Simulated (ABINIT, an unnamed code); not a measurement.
# Quasiparticle gap of TlCl (Pm-3m) in ABINIT, part 2 of 2

How does a plane-wave GW calculation on TlCl (Pm-3m) run from the first input to the gap?

ABINIT 10.8.3; PBE and many-body steps on it, plane waves. Known limits of the many-body steps: not at the basis limit; no spin-orbit coupling; coarse k mesh.

So far. Step 2 (Ground state): The gap is direct, at (0.500, 0.000, 0.000). Step 3 (Bands along the symmetry lines): The gap is 2.082 eV, as in the run before at this level.

The database entry behind the starting cell differs from later determinations by our own check (0.1 to 0.3 % short, probably kX units), so it need not match the best structure at ambient conditions.

**4. Empty states on the mesh, 4×4×4 mesh, 190 bands**

Level of this step: DFT, PBE, plane waves, norm-conserving pseudopotentials (ABINIT).

The sums over transitions need many empty states on a uniform mesh; this step solves for them.

Contents of run.abi:

```
acell 3*1.0 Angstrom
rprim 
  3.834000000000 0.000000000000 0.000000000000
  0.000000000000 3.834000000000 0.000000000000
  0.000000000000 0.000000000000 3.834000000000
ntypat 2
znucl 81 17
natom 2
typat 1 2
xred 
  0.000000000000 0.000000000000 0.000000000000
  0.500000000000 0.500000000000 0.500000000000
pp_dirpath "pseudos"
pseudos "Tl.upf, Cl.upf"
ecut 34
ngkpt 4 4 4
nshiftk 1
shiftk 0 0 0
kptopt 1
chksymbreak 0
irdden 1
istwfk *1
nband 190
prtvol 0
optdriver 6
gwr_task "HDIAGO"
paral_kgb 0
occopt 1
indata_prefix "in"
outdata_prefix "out"
tmpdata_prefix "tmp"
```

Started as:

```console
OMP_NUM_THREADS=1 mpirun -n 4 abinit run.abi > log
```

Numbers of over 12 decimals in the logs are rounded to 6 here.

Log:

```text
[banner, memory and clock lines left out]
.Version 10.8.3 of ABINIT. v10.8.2 released Aug 2026.

 Symmetries : space group Pm -3 m (#221); Bravais cP (primitive cubic)
[... echo of the input left out ...]
== DATASET  1 ==================================================================
-   mpi_nproc: 4, omp_nthreads: 1 (-1 if OMP is not activated)

--- !DatasetInfo
iteration_state: {dtset: 1, }
dimensions: {natom: 2, nkpt: 10, mband: 190, nsppol: 1, nspinor: 1, nspden: 1, mpw: 3695, }
cutoff_energies: {ecut:  34.0, pawecutdg:  -1.0, }
electrons: {nelect:   2.80000000E+01, charge:   0.00000000E+00, occopt:   1.00000000E+00, tsmear:   1.00000000E-02, }

.Using double precision arithmetic; gwpc =  8

- Reading GS density from: in_DEN

--- Pseudopotential description ------------------------------------------------
- Tl Generated using ONCVPSP code by D. R. Hamann
- 81.00000  21.00000  220201                  znucl, zion, pspdat
12 -101130 3 -1 2026                          pspcod,pspxc,lmax,lloc,mmax
     nproj     2     2     2     1
  pspatm : epsatm=   25.91746799
         --- l  ekb(1:nproj) -->
             0   15.652818    1.765788
             1    7.550351    1.235040
             2    3.870454    0.539641
             3    7.670230
 pspatm: atomic psp has been read  and splines computed

- Cl Generated using ONCVPSP code by D. R. Hamann
- 17.00000   7.00000  171031                  znucl, zion, pspdat
12 -101130 2 -1 1028                          pspcod,pspxc,lmax,lloc,mmax
     nproj     2     2     2     0
  pspatm : epsatm=    9.12776517
         --- l  ekb(1:nproj) -->
             0    8.139296    0.698720
             1    3.821713    1.107519
             2   -2.938609   -0.805455
 pspatm: atomic psp has been read  and splines computed

   9.81266528E+02                                ecore*ucvol(ha*bohr**3)

 Total charge density [el/Bohr^3]
)     Maximum=    2.0012E+00  at reduced coord.    0.0000    0.0000    0.9000
)     Minimum=    4.3267E-03  at reduced coord.    0.5000    0.5000    0.5000
   Integrated=    2.8000E+01

 === KS gaps after direct diagonalization ===
 Direct band gap semiconductor
 Fundamental gap:     2.082 (eV)
   VBM:     4.127 (eV) at k: [ 5.0000E-01,  0.0000E+00,  0.0000E+00]
   CBM:     6.209 (eV) at k: [ 5.0000E-01,  0.0000E+00,  0.0000E+00]
 Direct gap:         2.082 (eV) at k: [ 5.0000E-01,  0.0000E+00,  0.0000E+00]

== END DATASET(S) ==============================================================

 -outvars: echo values of variables after computation  --------
           etotal      0.0000000000E+00
            nband         190
             nkpt          10
          spgroup         221
 [... the other variables as echoed above ...]

 Calculation completed.
```

This step gave:

* gap: 2.082 eV
* k of the valence top: 0.5, 0, 0
* k of the conduction bottom: 0.5, 0, 0
* least direct gap: 2.082 eV
* k points computed: 10
* lowest point of the top converged band, above the valence top: 111.2298 eV

On this mesh the gap is 2.082 eV.

**5. Screening, 4×4×4 mesh, 182 bands, screening to 217.7 eV**

The RPA dielectric matrix is built and inverted for each q.

This step: RPA screening on PBE, plane waves, norm-conserving pseudopotentials.

run.abi, as its differences from that of step 4:

```diff
@@ -20,10 +20,11 @@
 chksymbreak 0
-irdden 1
 istwfk *1
-nband 190
-prtvol 0
-optdriver 6
-gwr_task "HDIAGO"
-paral_kgb 0
 occopt 1
+irdwfk 1
+optdriver 3
+nband 182
+ecuteps 8
+inclvkb 2
+awtr 1
+symchi 1
 indata_prefix "in"
```

Log:

```text
.Version 10.8.3 of ABINIT. v10.8.2 released Aug 2026.

 Symmetries : space group Pm -3 m (#221); Bravais cP (primitive cubic)
[... echo of the input left out ...]
== DATASET  1 ==================================================================
-   mpi_nproc: 4, omp_nthreads: 1 (-1 if OMP is not activated)

--- !DatasetInfo
iteration_state: {dtset: 1, }
dimensions: {natom: 2, nkpt: 10, mband: 182, nsppol: 1, nspinor: 1, nspden: 1, mpw: 3695, }
cutoff_energies: {ecut:  34.0, pawecutdg:  -1.0, }
electrons: {nelect:   2.80000000E+01, charge:   0.00000000E+00, occopt:   1.00000000E+00, tsmear:   1.00000000E-02, }

 SCREENING: Calculation of the susceptibility and dielectric matrices

 Based on a program developped by R.W. Godby, V. Olevano, G. Onida, and L. Reining.
 Incorporated in ABINIT by V. Olevano, G.-M. Rignanese, and M. Torrent.
.Using double precision arithmetic ; gwpc =  8

[... cell and pseudopotentials left out ...]
--------------------------------------------------------------------------------

 ==== K-mesh for the wavefunctions ====
 Number of points in the irreducible wedge :    10
[... list of points left out ...]
 Together with 48 symmetry operations and time-reversal symmetry
 yields    64 points in the full Brillouin Zone.

 ==== Q-mesh for the screening function ====
 Number of points in the irreducible wedge :    10
[... list of points left out ...]
 Together with 48 symmetry operations and time-reversal symmetry
 yields    64 points in the full Brillouin Zone.

 setmesh: FFT mesh size selected  =    30x   30x   30
          total number of points  =        27000

 vcoul_init : cutoff-mode = AUXILIARY_FUNCTION
 q-points for optical limit:   1
     1)      0.000010    0.000020    0.000030

- screening: taking advantage of time-reversal symmetry
- Maximum band index for partially occupied states nbvw = 14
- Remaining bands to be divided among processors   nbcw = 168
- Number of bands treated by each node ~42

 Number of electrons calculated from density =   28.0000; Expected =   28.0000
 average of density, n =  0.073622
 r_s =    1.4801
 omega_plasma =   26.1733 [eV]

 calculating chi0 at frequencies [eV] :
  1    0.000000E+00    0.000000E+00
  2    0.000000E+00    2.617328E+01

--------------------------------------------------------------------------------
  q-point number  1        q = ( 0.000000, 0.000000, 0.000000) [r.l.u.]
--------------------------------------------------------------------------------
[... chi0 elements left out ...]
 For q-point:  0.000010 0.000020 0.000030
  dielectric constant =   5.5098
  dielectric constant without local fields =   6.4585

  Average fulfillment of the sum rule on Im[epsilon] for q-point    1 :     82.70  [%]
[... wings left out ...]
  q-point number  2        q = ( 0.250000, 0.000000, 0.000000) [r.l.u.]
--------------------------------------------------------------------------------
[... chi0 elements left out ...]
  Average fulfillment of the sum rule on Im[epsilon] for q-point    2 :     91.86  [%]

 [... 8 further q-points ...]
```

Numbers from this step:

```yaml
eps_infinity_with_local_fields_on_this_mesh_along_the_program_s_q_direction: 5.510
the_same_without_local_fields: 6.458
plasma_frequency: 26.17 eV
plane_waves_in_the_screening_matrix: 437
```

Local fields lower ε∞ by 15 %. On a Γ-centred mesh this coarse the value itself is usually too large, while a short band sum pulls it down.

**6. Self-energy, 4×4×4 mesh, 182 bands, screening to 217.7 eV**

The self-energy is evaluated for the states that the input lists, and the levels follow from it, in one-shot runs by the linearised quasiparticle equation.

This step: G0W0 on PBE, plane waves, norm-conserving pseudopotentials.

run.abi, as its differences from that of step 5:

```diff
@@ -23,8 +23,17 @@
 irdwfk 1
-optdriver 3
+optdriver 4
 nband 182
+gwcalctyp 0
+ecutsigx 34
+symsigma 1
+nkptgw 2
+kptgw 
+  0.5000000000 0.0000000000 0.0000000000
+  0.0000000000 0.0000000000 0.0000000000
+bdgw 
+  12 17
+  12 16
 ecuteps 8
-inclvkb 2
-awtr 1
-symchi 1
+irdscr 1
+ppmodel 1
 indata_prefix "in"
```

Log:

```text
.Version 10.8.3 of ABINIT. v10.8.2 released Aug 2026.

 Symmetries : space group Pm -3 m (#221); Bravais cP (primitive cubic)
[... echo of the input left out ...]
== DATASET  1 ==================================================================
-   mpi_nproc: 4, omp_nthreads: 1 (-1 if OMP is not activated)

--- !DatasetInfo
iteration_state: {dtset: 1, }
dimensions: {natom: 2, nkpt: 10, mband: 182, nsppol: 1, nspinor: 1, nspden: 1, mpw: 3695, }
cutoff_energies: {ecut:  34.0, pawecutdg:  -1.0, }
electrons: {nelect:   2.80000000E+01, charge:   0.00000000E+00, occopt:   1.00000000E+00, tsmear:   1.00000000E-02, }

 SIGMA: Calculation of the GW corrections

 Based on a program developped by R.W. Godby, V. Olevano, G. Onida, and L. Reining.
 Incorporated in ABINIT by V. Olevano, G.-M. Rignanese, and M. Torrent.
.Using double precision arithmetic ; gwpc =  8

[... cell and pseudopotentials left out ...]
--------------------------------------------------------------------------------

 ==== K-mesh for the wavefunctions ====
 Number of points in the irreducible wedge :    10
[... list of points left out ...]
 Together with 48 symmetry operations and time-reversal symmetry
 yields    64 points in the full Brillouin Zone.

 ==== Q-mesh for screening function ====
 Number of points in the irreducible wedge :    10
[... list of points left out ...]
 Together with 48 symmetry operations and time-reversal symmetry
 yields    64 points in the full Brillouin Zone.

 vcoul_init : cutoff-mode = AUXILIARY_FUNCTION
 q-points for optical limit:   1
     1)      0.000010    0.000020    0.000030
 setmesh: FFT mesh size selected  =    40x   40x   40
          total number of points  =        64000

 Number of electrons calculated from density =   28.0000; Expected =   28.0000
 average of density, n =  0.073622
 r_s =    1.4801
 omega_plasma =   26.1733 [eV]

 === KS Band Gaps ===
  >>>> For spin  1
   Minimum direct gap =   2.0816 [eV], located at k-point      :   0.5000  0.0000  0.0000
   Fundamental gap    =   2.0816 [eV], Top of valence bands at :   0.5000  0.0000  0.0000
                                       Bottom of conduction at :   0.5000  0.0000  0.0000
 SIGMA fundamental parameters:
 PLASMON POLE MODEL  1
 number of plane-waves for SigmaX                 3695
 number of plane-waves for SigmaC and W            437
 number of plane-waves for wavefunctions          3695
 number of bands                                   182
 number of independent spin polarizations            1
 number of spinorial components                      1
 number of k-points in IBZ                          10
 number of q-points in IBZ                          10
 number of symmetry operations                      48
 number of k-points in BZ                           64
 number of q-points in BZ                           64
 number of frequencies for dSigma/dE                 9
 frequency step for dSigma/dE [eV]                0.25
 number of omega for Sigma on real axis              0
 max omega for Sigma on real axis  [eV]           0.00
 zcut for avoiding poles [eV]                     0.10

 EPSILON^-1 parameters (SCR file):
 dimension of the eps^-1 matrix on file            437
 dimension of the eps^-1 matrix used               437
 number of plane-waves for wavefunctions          3695
 number of bands                                   182
 number of q-points in IBZ                          10
 number of frequencies                               2
 number of real frequencies                          1
 number of imag frequencies                          1

 matrix elements of self-energy operator (all in [eV])

 Perturbative Calculation

--- !SelfEnergy_ee
iteration_state: {dtset: 1, }
kpoint     : [   0.500,    0.000,    0.000, ]
spin       : 1
KS_gap     :    2.082
QP_gap     :    3.378
Delta_QP_KS:    1.296
data: !SigmaeeData |
     Band     E0 <VxcDFT>   SigX SigC(E0)      Z dSigC/dE  Sig(E)    E-E0       E
       12   3.031 -14.475 -18.756   2.646   0.779  -0.284 -15.749  -1.273   1.758
       13   3.031 -14.475 -18.756   2.646   0.779  -0.284 -15.749  -1.273   1.758
       14   4.127 -14.751 -17.532   1.412   0.796  -0.256 -15.841  -1.089   3.038
       15   6.209  -9.276  -5.793  -3.235   0.832  -0.201  -9.069   0.207   6.416
       16  10.684 -10.266  -5.606  -3.935   0.824  -0.213  -9.668   0.597  11.281
       17  10.684 -10.266  -5.606  -3.935   0.824  -0.213  -9.668   0.597  11.281

--- !SelfEnergy_ee
iteration_state: {dtset: 1, }
kpoint     : [   0.000,    0.000,    0.000, ]
spin       : 1
KS_gap     :    9.325
QP_gap     :   10.889
Delta_QP_KS:    1.563
data: !SigmaeeData |
     Band     E0 <VxcDFT>   SigX SigC(E0)      Z dSigC/dE  Sig(E)    E-E0       E
       12   2.600 -13.758 -18.142   2.708   0.779  -0.284 -15.063  -1.305   1.295
       13   2.600 -13.758 -18.142   2.708   0.779  -0.284 -15.063  -1.305   1.295
       14   2.600 -13.758 -18.142   2.708   0.779  -0.284 -15.063  -1.305   1.295
       15  11.926  -8.940  -4.482  -4.145   0.826  -0.211  -8.682   0.258  12.184
       16  11.926  -8.940  -4.482  -4.145   0.826  -0.211  -8.682   0.258  12.184

== END DATASET(S) ==============================================================
================================================================================

 -outvars: echo values of variables after computation  --------
           etotal      0.0000000000E+00
            nband         182
             nkpt          10
          spgroup         221
 [... the other variables as echoed above ...]

 Calculation completed.
```

Numbers from this step:

```yaml
g0w0_gap_on_the_points_computed: 3.378 eV
starting_gap_on_the_mesh: 2.082 eV
k_of_the_valence_top: 0.5, 0, 0
k_of_the_conduction_bottom: 0.5, 0, 0
z_at_the_valence_top: 0.796
z_at_the_conduction_bottom: 0.832
least_direct_g0w0_gap_on_the_computed_points: 3.378 eV
```

The gap on the mesh goes from 2.08 eV to 3.38 eV, a correction of +1.30 eV.

Limits: finite bands, cutoff and mesh; no spin-orbit coupling; coarse k mesh. v1 is the top filled band, c1 the lowest empty one. Levels before and after the correction, in eV, zero at the valence-band top of each column:

```
           conduction bottom  valence top
Kohn-Sham               2.08         0.00
     G0W0               3.38         0.00
```

|  | level | energy (eV) |
| --- | --- | --- |
| Kohn-Sham | (0.5 0 0) v3-v2 | -1.096 |
| Kohn-Sham | (0.5 0 0) v1 | 0.000 |
| Kohn-Sham | (0.5 0 0) c1 | 2.082 |
| Kohn-Sham | (0.5 0 0) c2-c3 | 6.557 |
| G0W0 | (0.5 0 0) v3-v2 | -1.280 |
| G0W0 | (0.5 0 0) v1 | 0.000 |
| G0W0 | (0.5 0 0) c1 | 3.378 |
| G0W0 | (0.5 0 0) c2-c3 | 8.243 |

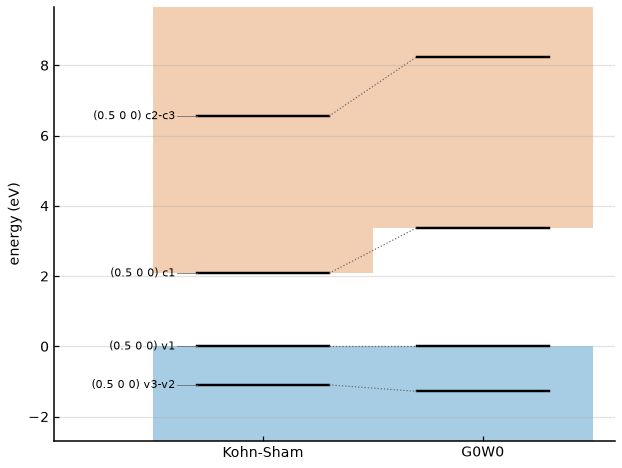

Levels before and after the correction. Shaded: valence and conduction bands.

**8. What came out**

```json
{"PBE gap": "2.08 eV, direct", "G0W0 gap on the mesh": "3.38 eV", "GW settings": "4×4×4 mesh, 182 bands, screening to 217.7 eV, Godby-Needs plasmon pole", "known limits": "not at the basis limit; no spin-orbit coupling; coarse k mesh"}
```

**Reading.** G0W0 moves the gap on the mesh from 2.08 eV to 3.38 eV (+1.30 eV), with Z of 0.80 and 0.83 at the edges. Local fields lower the RPA ε∞ on this mesh from 6.46 to 5.51; a Γ-centred mesh this coarse tends to raise both, most where the direct gap is narrow, while a short band sum lowers them. Only 2 of the mesh's irreducible points were corrected, so a valley elsewhere could overtake. The dearest step here is «screening». Bands and cutoff are finite, so the gap is not at the basis limit. The miss can reach some tenths of an eV and take either sign; the mesh is an error of its own. In the G0W0 run levels were corrected at 2 k points alone, so a gap called «on the mesh» is the least over those, and an edge elsewhere would be missed. The 4×4×4 mesh is coarse for this cell, which bears on the long-range parts of exchange and screening. Where an edge is built on 6p states of lead, bismuth or thallium, scalar-relativistic gaps usually stand too wide, by a few tenths to over one eV. The many-body steps are scalar-relativistic: spin-orbit coupling is not in them.

[Paths, hosts, dates, memory and timing lines, banners, echoed tables and standing remarks are left out of the program output.]

[Logs are printed without paths, hosts, clocks, repeated set-up lines and the standing remarks that a program may print on its own settings, such as how far it seeks lower states.]

[Runs of the session that timed out or met a known fault of the program may be left out.]

[Hosts, paths, dates, database ids (printed as entryN), source tags and the programs' standing remarks are cut or masked in the printed files.]

[G0W0 gaps are taken among the corrected bands and points alone; a level outside them can change the order at an edge.]

[Where the unnamed code stands beside ABINIT at settings called matched, ABINIT's density can come from a denser mesh and the files from another edition; pairs whose starting gaps differed by over 0.03 eV were left out, so agreement reads better than it is.]
